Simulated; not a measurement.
# TiS: crystal structure

TiS in the hexagonal space group P6̄m2; a = 3.221 Å and c = 3.184 Å. This is the relaxed structure, by PBEsol.

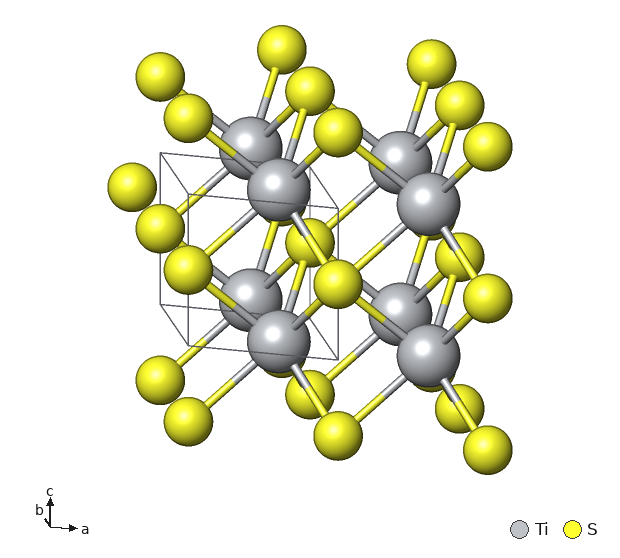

Thin lines mark the conventional cell. Atoms beyond the cell are drawn where they complete the neighbours of those inside.

## Read from the plot

1. By how many S atoms is Ti surrounded, and in which shape?
2. And seen from S: to which atoms is it bound?
3. Which formula do these two numbers give?

## Answers

1. Six S, at the corners of a trigonal prism, 2.45 Å away.
2. To six Ti.
3. Each Ti has 6 bonds to S and each S has 6 to Ti, so there is 6/6 = 1 S for each Ti: TiS.

Whether TiS takes this structure at room conditions isn't tested here.

The run (cell relaxation, PBEsol, TiS, 2 atoms, k-mesh 14×14×12, cutoff 420 eV) took 31 s on 1 thread of Arm Neoverse V1, shared host.
